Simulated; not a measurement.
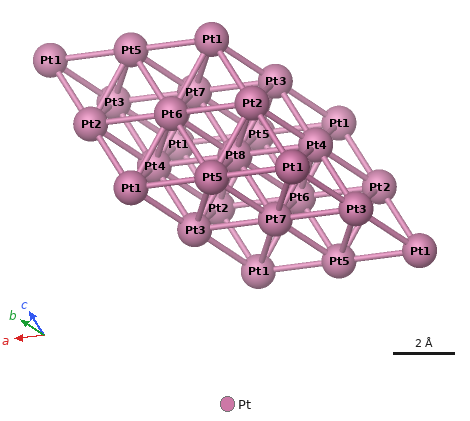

The structure (ball-and-stick view of the cell of the calculation, seen at an oblique angle; atoms are numbered from 1 in the order of the input).

# Single-point calculation of Pt

System: Pt (Fm-3m, 8 atoms in the cell).
Method: DFT, PBE, plane waves, PAW, no spin polarisation.

The structure derives from an entry of the Crystallography Open Database. Figures and captions count atoms from 1; the log counts them from 0 in places.

**Input file**
```yaml
crystal:
  lattice:
    - [0.0, 3.9701101089, 3.9701101089]
    - [3.9701101089, 0.0, 3.9701101089]
    - [3.9701101089, 3.9701101089, 0.0]
  atoms:
    - { symbol: Pt, position: [0.0, 0.0, 0.0] }
    - { symbol: Pt, position: [0.0, 0.0, 0.5] }
    - { symbol: Pt, position: [0.0, 0.5, 0.0] }
    - { symbol: Pt, position: [0.0, 0.5, 0.5] }
    - { symbol: Pt, position: [0.5, 0.0, 0.0] }
    - { symbol: Pt, position: [0.5, 0.0, 0.5] }
    - { symbol: Pt, position: [0.5, 0.5, 0.0] }
    - { symbol: Pt, position: [0.5, 0.5, 0.5] }
basis:
  ecutwfc: 420
kpoints:
  mp_grid: { grid: [14, 14, 14] }
hamiltonian:
  xc: pbe
scf:
  occupations: { method: gaussian, width: 0.15 }
  lower_state_search: "off"
output:
  forces: true
  eigenvalues: true
  stress: true
```

Run on 2 threads of Intel Xeon @ 2.70GHz, 189 GiB of memory available, shared host.

Launch command:
```bash
dft run input.yaml --threads 2 --pin off --max-ram 5120MiB --backend cpu --events-out ev --progress --plain --runs-dir out
```

**The program's output**
```
Engine: dft, x86_64-unknown-linux-gnu
Pseudopotentials: kind: paw
Pseudopotential: Pt, paw, valence charge 18, recommended cutoff 420 eV (normal), Pt.paw
Functional definition: PBE
  parameter kappa = 0.804
  parameter beta = 0.06672455060314922
  exchange = pbe_x(kappa = kappa, mu = beta*pi^2/3)
  correlation = pbe_c(beta = beta)
Crystal: 8 atoms, lattice volume = 125.152 Å³
Basis set: ecut = 420 eV, 2445 PW (Γ), exchange–correlation on 80×80×80 points (8 copies of the dense FFT grid, shifted against one another)
Bands: 87, of which v1, the nominal top of the filled ones, is band 72 counted from 1 (71 counted from 0)
Symmetry: 384 space group operations
Space group: Fm-3m (ITA 225), of the structure as read, at distance tolerance 5.0e-5 Å
k-points: 104 of 2744
Non-local potential: Pt, projectors of the file, l = 0: 3, l = 1: 2, l = 2: 2, l = 3: 1
PAW form: soft (Blöchl's): semilocal exchange-correlation on the pseudo side does not see the compensation charge
PAW one-centre angular grid: Pt, 590 points (default); XC on 64 Gauss nodes
Initial density: superposition of atomic densities (neutral atoms: chi_scale 0, normalization atom), corrected by the library's trained network
Initial wavefunctions: pseudopotential atomic-orbital guess
Functional: x = pbe(κ = 0.804, μ = 0.2195149727645171), c = pbe(β = 0.06672455060314922)
SCF iter   1: F=—  HF=-100184.196383 eV  |F-HF|=—  |Δ(HF+E_count)|=         —  Δρ=3.33e-3  dr2=2.23e-3  ethr=1.77e-3  ⟨swp⟩=5.1  Hψ=29460  notcnv=0  defer=224
preconditioner: auto → Kerker (q_TF=auto, 2.793 Å⁻¹)  [metal: Δε(μ)=0.003 eV  Ē_g=8.506 eV  σ=0.150 eV  W_gap=0.01  n_scr=58 (ndim 8)  ℏωp=29.7 eV  f_vac=0.000  D(μ)=15.73/eV (n_scr^D=258)]
SCF iter   2: F=—  HF=-100184.203320 eV  |F-HF|=—  |Δ(HF+E_count)|=   6.94e-3  Δρ=1.85e-3  dr2=7.25e-4  ethr=1.55e-6  ⟨swp⟩=2.9  Hψ=18573  notcnv=0  defer=225
SCF iter   3: F=—  HF=-100184.204716 eV  |F-HF|=—  |Δ(HF+E_count)|=   1.40e-3  Δρ=1.20e-4  dr2=6.56e-6  ethr=5.04e-7  ⟨swp⟩=2.0  Hψ=12420  notcnv=0  defer=225
SCF iter   4: F=—  HF=-100184.204664 eV  |F-HF|=—  |Δ(HF+E_count)|=   5.17e-5  Δρ=5.35e-5  dr2=1.71e-6  ethr=4.55e-9  ⟨swp⟩=1.4  Hψ=9386  notcnv=0  defer=225
iter 5 did not close the SCF: its close was put off for the readings that it lacked (scf_convergence_deferred on its scf_iter line)
SCF iter   5: F=-100184.204665 eV  HF=-100184.204665 eV  |F-HF|=2.58e-9  |Δ(HF+E_count)|=   8.00e-7  Δρ=8.13e-6  dr2=7.82e-8  ethr=1.19e-9  ⟨swp⟩=2.0  Hψ=10955  notcnv=0  defer=225
SCF iter   6: F=-100184.204665 eV  HF=-100184.204665 eV  |F-HF|=1.60e-10  |Δ(HF+E_count)|=   4.45e-9  Δρ=2.09e-6  dr2=3.57e-9  ethr=5.43e-11  ⟨swp⟩=6.1  Hψ=32810  notcnv=0
SCF 1 converged in 6 iterations: F = -100184.204665 eV  dr2 = 3.57e-9
  greatest PAW one-centre occupation: 1.000 electrons in one spin orbital (limit 2), on the Pt atom at site 7 (counted from 0), in its partial waves of l = 0
```

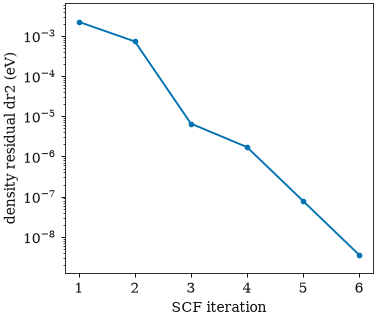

Convergence of the self-consistent field: density residual dr2 against the SCF iteration. The residual falls at every step.

```
SCF converged after 6 iterations
Free energy (F): -100184.204665 eV
Harris-Foulkes:  -100184.204665 eV  (|F-HF|=1.60e-10)
Internal energy: -100184.027536 eV  (E = F + TS)
E sigma→0 (E₀):  -100184.116101 eV
Entropy (-TS):   -0.177129 eV (-22.141 meV/atom)
Fermi energy:    22.286053 eV
--- Per-component energies (eV) ---
  E_band       = -1162.589974
  E_kinetic    = 5096.137138
  E_local      = -12075.943784  (includes V_loc(G=0)·N_el)
  E_nonlocal   = 1598.488543
  E_hartree    = 4472.918716
  E_xc         = -2092.808174
  E_vxc        = -2420.812827  (∫ρ·V_xc dr)
  E_paw        = -75631.171634  (= ΣΔE_a)
  E_vpaw       = -2306.294009  (= ΣTr[D̂ρ^β])
  E_aug_tail   = 0.001630  (compensation charges beyond the density's cutoff)
  E_ewald      = -21551.649971
  E_smearing   = -0.177129  (= −TS)
  E_closure    = -0.000000  (closes the sum)
  Σ components = -100184.204665   (vs F -100184.204665, Δ=0.00e0)
--- Forces (eV/Å), atoms counted from 1 ---
  atom   1  Pt     0.00000000     0.00000000     0.00000000
  atom   2  Pt     0.00000000    -0.00000000     0.00000000
  atom   3  Pt     0.00000000    -0.00000000     0.00000000
  atom   4  Pt     0.00000000    -0.00000000     0.00000000
  atom   5  Pt     0.00000000    -0.00000000    -0.00000000
  atom   6  Pt     0.00000000    -0.00000000    -0.00000000
  atom   7  Pt     0.00000000     0.00000000    -0.00000000
  atom   8  Pt     0.00000000     0.00000000    -0.00000000
  max |Σ_I F_I| component: 5.40e-28 eV/Å
--- Stress (GPa, compression-positive) ---
        0.086137       0.000000       0.000000
        0.000000       0.086137       0.000000
       -0.000000       0.000000       0.086137
  P = ⅓ Tr σ = 0.0861 GPa (0.861 kbar)
--- Band table (eV; the first three rows and the last of 104) ---
  k-point 0: bands = ["-76.0878", "-76.0601", "-76.0601", "-76.0601", "-76.0601", "-76.0510", "-76.0510", "-76.0510", "-30.5167", "-30.5167", "-30.5167", "-30.5167", "-30.4955", "-30.4955", "-30.4955", "-30.2606", "-30.2606", "-30.2606", "-30.2606", "-30.2606", "-30.2606", "-30.1649", "-30.1649", "-30.1649", "-30.1649", "-30.1649", "-30.1649", "-30.1649", "-30.1649", "-30.1042", "-30.1042", "-30.1042", "12.4575", "15.3185", "15.3185", "15.3185", "15.3185", "15.5852", "15.5852", "15.5852", "16.0230", "16.0230", "16.0230", "18.6458", "18.6458", "18.6458", "18.6458", "18.6458", "18.6458", "18.6458", "18.6458", "18.7044", "18.7044", "18.7044", "20.7389", "20.7389", "21.9427", "21.9427", "21.9427", "21.9427", "22.2841", "22.2841", "22.2841", "22.3185", "22.3185", "22.3185", "22.3185", "22.3185", "22.3185", "22.3185", "22.3185", "22.7444", "22.7444", "22.7444", "22.7444", "22.7444", "22.7444", "24.1224", "24.1224", "24.1224", "27.8583", "27.8583", "27.8583", "27.8583", "30.7822", "30.7822", "30.7822"]
  k-point 1: bands = ["-76.0875", "-76.0605", "-76.0600", "-76.0600", "-76.0600", "-76.0511", "-76.0511", "-76.0511", "-30.5145", "-30.5145", "-30.5145", "-30.5116", "-30.4929", "-30.4929", "-30.4929", "-30.2624", "-30.2624", "-30.2624", "-30.2594", "-30.2594", "-30.2594", "-30.1681", "-30.1681", "-30.1681", "-30.1661", "-30.1661", "-30.1661", "-30.1641", "-30.1641", "-30.1095", "-30.1050", "-30.1050", "12.5075", "15.3181", "15.3583", "15.3583", "15.3583", "15.6158", "15.6158", "15.6158", "16.0504", "16.0504", "16.0504", "18.6139", "18.6139", "18.6139", "18.6589", "18.6589", "18.6806", "18.6806", "18.6806", "18.6824", "18.7244", "18.7244", "20.7277", "20.7277", "21.4464", "21.4464", "21.4464", "21.6919", "22.2406", "22.2406", "22.2406", "22.2729", "22.2729", "22.3213", "22.3213", "22.3213", "22.4606", "22.4606", "22.4606", "22.7121", "22.7121", "22.7121", "22.8031", "22.8031", "22.8031", "24.3183", "24.3183", "24.3183", "27.8830", "27.8830", "27.8830", "28.1864", "30.8307", "30.8307", "30.8307"]
  k-point 2: bands = ["-76.0865", "-76.0615", "-76.0597", "-76.0597", "-76.0597", "-76.0514", "-76.0514", "-76.0514", "-30.5081", "-30.5081", "-30.5081", "-30.4967", "-30.4855", "-30.4855", "-30.4855", "-30.2673", "-30.2673", "-30.2673", "-30.2559", "-30.2559", "-30.2559", "-30.1775", "-30.1775", "-30.1775", "-30.1696", "-30.1696", "-30.1696", "-30.1619", "-30.1619", "-30.1251", "-30.1072", "-30.1072", "12.6559", "15.3126", "15.4751", "15.4751", "15.4751", "15.7041", "15.7041", "15.7041", "16.1337", "16.1337", "16.1337", "18.5228", "18.5228", "18.5228", "18.6201", "18.6975", "18.6975", "18.7813", "18.7813", "18.7846", "18.7846", "18.7846", "20.6979", "20.6979", "20.8079", "20.8079", "20.8079", "21.0784", "21.8646", "21.8646", "21.8646", "22.0919", "22.0919", "22.0919", "22.1413", "22.1413", "22.3297", "22.3297", "22.3297", "22.6443", "22.6443", "22.6443", "23.4044", "23.4044", "23.4044", "24.6604", "24.6604", "24.6604", "27.9614", "27.9614", "27.9614", "29.0332", "30.9315", "30.9315", "30.9315"]
  k-point 103: bands = ["-76.0674", "-76.0674", "-76.0659", "-76.0659", "-76.0544", "-76.0544", "-76.0530", "-76.0530", "-30.4059", "-30.4059", "-30.3992", "-30.3992", "-30.3585", "-30.3585", "-30.3577", "-30.3577", "-30.3422", "-30.3422", "-30.3400", "-30.3400", "-30.2267", "-30.2267", "-30.2199", "-30.2199", "-30.2080", "-30.2080", "-30.2043", "-30.2043", "-30.1646", "-30.1646", "-30.1588", "-30.1588", "15.5587", "15.5587", "15.8445", "15.8445", "17.2426", "17.2426", "17.3098", "17.3098", "17.3982", "17.3982", "17.5276", "17.5276", "17.6236", "17.6236", "17.6518", "17.6518", "18.0099", "18.0099", "18.0182", "18.0182", "18.6094", "18.6094", "18.8021", "18.8021", "20.2709", "20.2709", "20.2733", "20.2733", "20.2955", "20.2955", "20.3983", "20.3983", "20.4314", "20.4314", "20.4789", "20.4789", "21.6501", "21.6501", "22.0472", "22.0472", "22.0800", "22.0800", "22.5456", "22.5456", "25.8640", "25.8640", "26.6918", "26.6918", "31.3917", "31.3917", "31.5620", "31.5620", "31.6204", "31.6204", "32.3221"]
```

**Results in brief**

```json
{"quantity": "outcome", "value": "converged"}
{"quantity": "space group (tolerance 0.01 Å)", "value": "Fm-3m (225)"}
{"quantity": "electrons treated", "value": "144"}
{"quantity": "free energy", "value": "−100184.2047 eV"}
{"quantity": "Fermi energy", "value": "22.286 eV"}
{"quantity": "gap on the k-point mesh", "value": "none (metallic)"}
{"quantity": "pressure", "value": "0.09 GPa"}
{"quantity": "largest force (length of the vector)", "value": "under 0.001 eV/Å"}
{"quantity": "wall time", "value": "30 s (CPU time 57 s)"}
{"quantity": "peak memory", "value": "0.99 GiB"}
```

**Notes**

Settings chosen away from the usual ones: scf.lower_state_search set to off. Spin–orbit coupling is left out, which matters for Pt.
